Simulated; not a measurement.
# Si3N4 (P6_3/m): Nb_Si, q = +1, part 2 of 2

Aim: the structure, spin and electronic states of Nb_Si in Si3N4 (P6_3/m) with charge +1. The model is a cell of 126 host atoms with 1 Si taken out and 1 Nb put in.

Plane-wave PAW DFT, PBEsol; relaxation and single points of a defect supercell at fixed charge in a uniform background.

So far: Set-up; Relaxation, PBEsol.

### 2. Relaxation, PBEsol (continued)

Level of this step: plane-wave PAW DFT, PBEsol; relaxation of all atoms of a defect supercell at fixed charge in a uniform background; PAW set soft_1.

Relaxation path:

| step | energy less that of the first step (eV) | largest force component (eV/Å) |
| --- | --- | --- |
| 1 | 0.0000 | 12.1829 |
| 2 | -6.0288 | 3.5669 |
| 3 | -8.1290 | 0.7714 |
| 4 | -8.1864 | 0.1322 |
| 5 | -8.1928 | 0.0233 |
| 6 | -8.1930 | 0.0123 |

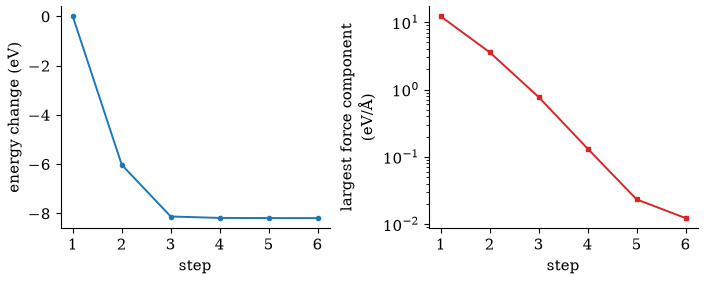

Energy and largest force along the relaxation.

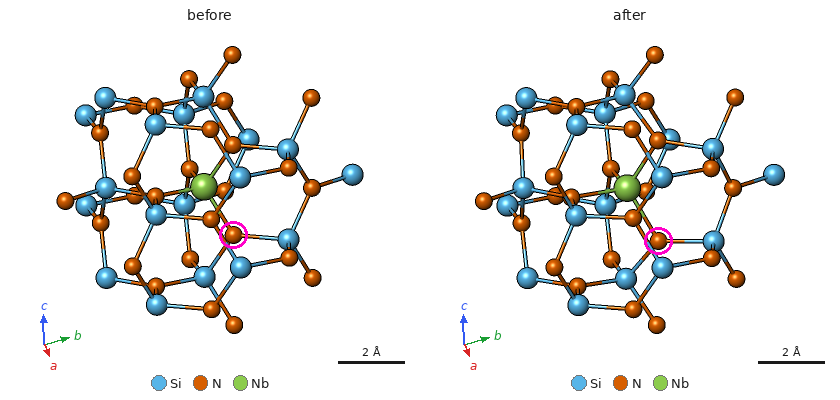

Before and after: the atoms that start within 5 Å of the centre. N71, which moves most, is ringed if it is among them.

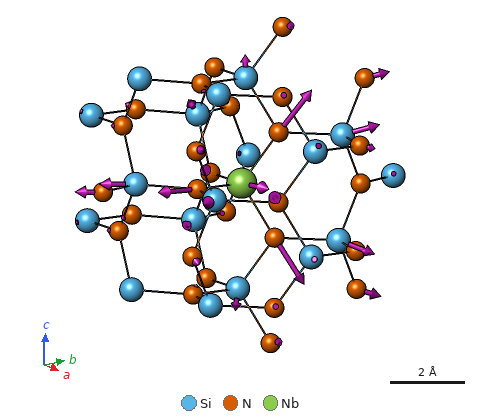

Displacements in the relaxation from the typed sites near the centre, exaggerated, the mean shift taken out; the longest in the cell stands for 0.21 Å.

The atoms that moved most (Å, from the sites as typed, ahead of the random displacement, the mean shift of all atoms taken out):

| atom | dx | dy | dz | length |
| --- | --- | --- | --- | --- |
| N71 | 0.009 | 0.120 | -0.170 | 0.208 |
| N113 | 0.008 | 0.120 | 0.170 | 0.208 |
| N62 | 0.128 | -0.129 | 0.000 | 0.182 |
| N83 | -0.136 | -0.034 | 0.000 | 0.140 |
| Si47 | -0.004 | 0.121 | -0.041 | 0.128 |
| Si89 | -0.004 | 0.121 | 0.040 | 0.128 |
| Nb44 | 0.079 | 0.093 | 0.000 | 0.122 |
| Si52 | 0.039 | -0.114 | 0.000 | 0.120 |

The largest force component ends at 0.0123 eV/Å, within the tolerance of 0.02 eV/Å. The energy fell by 8.19 eV, counted from the randomly displaced start.

Neighbours of Nb44 at the end:

| atom | distance (Å) |
| --- | --- |
| N71 | 1.900 |
| N113 | 1.900 |
| N62 | 1.913 |
| N67 | 1.925 |
| N83 | 2.845 |
| Si2 | 2.971 |
| Si86 | 2.972 |
| Si56 | 3.016 |

### 3. Single point

Defect states can disperse in a cell of this size, so the energy is taken again at a 2×2×2 shifted mesh, on the relaxed structure. This run also reports how far each state near the gap is spread.

The sampling is now a 2×2×2 shifted mesh.

File qp1.point/input.yaml:

```yaml
crystal:
  checkpoint: "../qp1.relax.run"
  host: checkpoint
total_charge: 1
basis:
  ecutwfc: 420
  xc_grid: 2
hamiltonian:
  xc: pbesol
  pseudopotentials: { kind: paw, paw: { folder: soft_1 }, xc_functional: pbe }
kpoints:
  mp_grid: { grid: [2, 2, 2], shift: [0.5, 0.5, 0.5] }
scf:
  occupations: { method: fermi_dirac, width: 0.01 }
  max_iter: 100
output:
  forces: true
  eigenvalues: true
  charged_corrections:
    epsilon: [4.29, 4.29, 4.37]
    static_epsilon: [8.29, 8.29, 8.25]
    defect_position: [0.352834, 0.473222, 0.583333]
  eigenstates: { localisation: true }
  populations: true
checkpoint:
  read: "../qp1.relax.run"
  write: "../qp1.point.run"
  compress: false
  write_wavefunctions: false
  write_every: 100000
```

The run is started by

```
$ dft run input.yaml --threads 4 --pin off --max-ram 15073MiB --backend cpu --events-out ev --progress --plain --runs-dir out
```

Numbers of over 12 decimals in the logs are rounded to 6 here.

Log:

```text
[...]
crystal.checkpoint: the structure is that of <dir>, a `relax` run, at its step 6: its result, under pbesol at a charge of 1 e; 126 atoms read, 0 with a starting moment; crystal.structure_sha256 for this input is
[...]
Crystal: 126 atoms, lattice volume = 1318.628 Å³
Basis set: ecut = 420 eV, 25805 PW (Γ), exchange–correlation on 180×180×120 points (8 copies of the dense FFT grid, shifted against one another)
Bands: 418, of which v1, the nominal top of the filled ones, is band 292 counted from 1 (291 counted from 0)
Symmetry: 1 space group operations
[...]
k-points: 4 of 8 (time reversal used)
[...]
Stability of the state it starts from, as read at its close in the unpolarized treatment: not read negative (Ritz values of 1 − χ₀K, real part plus size of imaginary part, from 1.1 to 1.5, by its mixing steps under no symmetry)
[...]
iter 1 solved again at ethr=5.87e-8 eV; its pass at ethr=3.10e-3 eV (dr2=3.43e-4 eV) is discarded
[...]
SCF iter   4: F=-64845.772626 eV  HF=-64845.772626 eV  |F-HF|=2.11e-8  |Δ(HF+E_count)|=   3.95e-8  Δρ=1.29e-6  dr2=3.41e-8  ethr=1.71e-11  ⟨swp⟩=11.8  Hψ=6882  notcnv=0
SCF 1 converged in 4 iterations: F = -64845.772626 eV  dr2 = 3.41e-8
[...]
SCF converged after 4 iterations
Free energy (F): -64845.772626 eV
[...]
Internal energy: -64845.772626 eV  (E = F + TS)
E sigma→0 (E₀):  -64845.772626 eV
Fermi energy:    9.247979 eV
[...]
--- Forces (eV/Å), atoms counted from 1 ---
  atom   1  Si     0.00074254    -0.00110677     0.00010668
  atom   2  Si     0.00065664     0.00082217    -0.00362574
  [... 41 atoms left out ...]
  atom  44  Nb     0.00458677    -0.00955781     0.00498447
  [... 4 atoms left out ...]
  atom  49  Si     0.00139361     0.00035561     0.00327015
  [... 6 atoms left out ...]
  atom  56  Si    -0.00320722     0.00166466    -0.00081206
  [... 5 atoms left out ...]
  atom  62  N     -0.00247356     0.00472529    -0.00111839
  [... 4 atoms left out ...]
  atom  67  N     -0.00191934    -0.01297961    -0.00536785
  [... 3 atoms left out ...]
  atom  71  N     -0.00176071     0.00704651    -0.00917808
  [... 11 atoms left out ...]
  atom  83  N      0.00005934    -0.00002603     0.00162317
  [... 2 atoms left out ...]
  atom  86  Si     0.00032645     0.00108745     0.00390795
  [... 26 atoms left out ...]
  atom 113  N      0.00277562     0.00653686     0.00607569
  [... 13 atoms left out ...]
  max |Σ_I F_I| component: 5.00e-5 eV/Å
[...]
F Makov-Payne    = n/a  (the rows are of the electrons' constant alone; dft place-levels tells what screens the charge)
[...]
--- Band table (eV) ---
[...]
[... further k-points left out ...]
--- Löwdin populations: 126 sites ---
  site symbol       q [e]
     0     Si      2.6378
     1     Si      2.6574
  [... 41 atoms left out ...]
    43     Nb     11.7543
  [... 4 atoms left out ...]
    48     Si      2.6482
  [... 6 atoms left out ...]
    55     Si      2.6518
  [... 5 atoms left out ...]
    61      N      5.7817
  [... 4 atoms left out ...]
    66      N      5.7544
  [... 3 atoms left out ...]
    70      N      5.7615
  [... 11 atoms left out ...]
    82      N      5.8880
  [... 2 atoms left out ...]
    85     Si      2.6574
  [... 26 atoms left out ...]
   112      N      5.7616
  [... 13 atoms left out ...]
  spilling = 0.013746 (of n_electrons = 584.000000)
```

Wall time 3.4 min (4 threads of Arm Neoverse V1, shared host); peak memory 9 GiB; 13 min of CPU time.

In the SCF lines HF is the Harris–Foulkes energy and dr2 the Hartree energy of the density residual, in eV; the loop may stop once dr2 is under the threshold and the program's other checks hold. Hψ counts applications of the Hamiltonian.

Under PBEsol at a 2×2×2 shifted mesh the largest force component on this structure is 0.01 eV/Å.

States next to the filling edge at the first k-point, on the run's own zero (eigenstates.tsv). The participation number counts the atoms that a state is spread over, of 126; bands count from 0.

| spin | band | energy (eV) | occupation | participation | largest share on | share |
| --- | --- | --- | --- | --- | --- | --- |
| both | 286 | 7.735 | 2.00 | 19.7 | N22 | 0.10 |
| both | 287 | 7.800 | 2.00 | 58.7 | N36 | 0.03 |
| both | 288 | 7.849 | 2.00 | 31.7 | N23 | 0.07 |
| both | 289 | 7.959 | 2.00 | 28.0 | N19 | 0.07 |
| both | 290 | 7.984 | 2.00 | 72.3 | N21 | 0.02 |
| both | 291 | 8.051 | 2.00 | 44.0 | N63 | 0.05 |
| both | 292 | 10.357 | 0.00 | 3.1 | Nb44 | 0.55 |
| both | 293 | 10.908 | 0.00 | 3.5 | Nb44 | 0.51 |
| both | 294 | 11.608 | 0.00 | 6.6 | Nb44 | 0.35 |
| both | 295 | 12.087 | 0.00 | 5.8 | Nb44 | 0.39 |
| both | 296 | 12.445 | 0.00 | 8.1 | Nb44 | 0.32 |

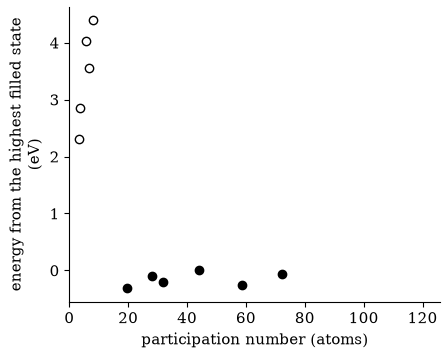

States next to the filling edge at the first k-point: energy against spread. Filled marks are occupied, open marks empty.

Under PBEsol at the first k-point of a 2×2×2 shifted mesh, the highest filled state is spread over 44 of 126 atoms, and the lowest empty one, 2.31 eV above it, is spread over 3 of 126 atoms.

Löwdin populations of the atoms near the centre, and their excess over far atoms of the same element, which can also hold differences between inequivalent host sites (the log counts sites from 0):

| atom | distance from the centre (Å) | electrons | excess |
| --- | --- | --- | --- |
| Nb44 | 0.12 | 11.754 | - |
| N67 | 1.81 | 5.754 | -0.147 |
| N62 | 1.91 | 5.782 | -0.120 |
| N71 | 1.94 | 5.762 | -0.140 |
| N113 | 1.95 | 5.762 | -0.140 |
| N83 | 2.95 | 5.888 | -0.013 |
| Si2 | 2.96 | 2.657 | 0.019 |
| Si86 | 2.97 | 2.657 | 0.019 |

### 4. What came out

```json
{"charge": "+1", "total moment": "none, the run has no spin polarisation", "energy gained in the first finished relaxation of this state as set up": "8.19 eV, from the randomly displaced start", "largest displacement from the ideal sites": "0.21 Å", "neighbours of Nb44": "N 1.90, N 1.90, N 1.91, N 1.93, N 2.84, Si 2.97, Si 2.97, Si 3.02 Å", "correction by place-levels, image charge and alignment (PBEsol)": "0.37 eV", "move of Nb44 off its site": "0.12 Å", "highest filled state at the first k-point": "spread over 44 of 126 atoms", "lowest empty state at the first k-point": "2.31 eV above it, spread over 3 of 126 atoms"}
```

At charge +1 the cell relaxes by 8.19 eV from its start (a figure that depends in part on that start) in its first finished relaxation; after the last one (PBEsol) atoms stand up to 0.21 Å from the ideal sites; at the first k-point the highest filled state is spread over 44 of 126 atoms and the lowest empty one lies 2.31 eV above it. place-levels (PBEsol) holds charge +1 at 0 μB, and puts (+1/0) at 1.99 eV above the valence top, with a gap of 4.19 eV. The energy fell by 8.193 eV from the randomly displaced start; against the sites as typed, N71 ends farthest off, by 0.21 Å, once the mean shift is taken out. Against a neutral run at the same places, place-levels reads the difference in charge as narrow (1.05 Å where it is widest against the cell, wide from 1.51 Å); the carrier so read can be that of either run. Keep in mind: the images are only 8.7 Å apart; PBEsol makes the gap too small and tends to spread out bound carriers.

[Logs are printed without paths, hosts, clocks, repeated set-up lines and the standing remarks that a program may print on its own settings, such as how far it seeks lower states.]

[Hosts, paths, dates, database ids (printed as entryN), source tags and the programs' standing remarks are cut or masked in the printed files.]

[A defect's name tells the site on which it was built; relaxed atoms can leave that site.]

[For some hosts the program warned that the k-mesh of the response run may be too coarse for force constants and the static dielectric constant; such warnings are not shown here.]
